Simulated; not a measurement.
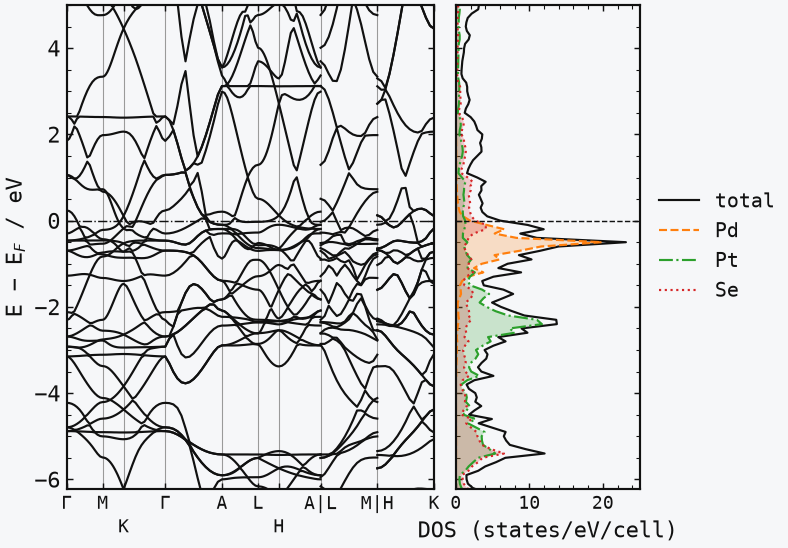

Band structure and density of states. Energies are counted from the Fermi level. The partial curves are projected on Löwdin-orthogonalised atomic shells; they sum to less than the total at higher energies, where shells without a projector contribute.

### What lattice type does the k path imply?

A hexagonal (primitive) lattice: the path Γ–M–K–Γ–A–L–H–A|L–M|H–K runs through the special points of its Brillouin zone.

System: PdPt₂Se₃, space group P6/mmm (No. 191), 6 atoms in the cell.

Level of theory: DFT PBE, scalar-relativistic, plane waves, PAW, no spin polarisation, 6×6×10 k mesh, 420 eV cutoff.

### Is there a gap at the Fermi level?

A metal: bands cross the Fermi level along this path.

### By band count a gap could open at this filling. What closes it?

The last band that the electron count would fill rises to 0.75 eV above the Fermi level between Γ and A, leaving holes there, and the next band dips to 0.22 eV below it between L and M, holding electrons: an overlap of 0.97 eV.

### What is the density of states at the Fermi level?

The density of states at the Fermi level isn't well fixed here: it changes fast, and within 0.3 eV it runs from 3.4 to 12 per eV and cell.

### Where is the tallest peak in the window, and which states make it?

The tallest peak in the window is at −0.5 eV; by projected weight it is Pd (80 %).

The structure is an invented one, so it need not be a known or stable phase. Spin-orbit coupling is left out, which matters for Pt.

Run time: the PBE single point behind this (6 atoms in its input) took 1.9 min of wall time on one thread of Intel Xeon at 2.7 GHz, with a peak memory of 0.87 GiB. Launch command: `dft run input.yaml --threads 1 --pin off --max-ram 2560MiB --backend cpu --events-out ev --progress --plain --runs-dir out`. The host was shared, so the time is rough. The program was a development build.
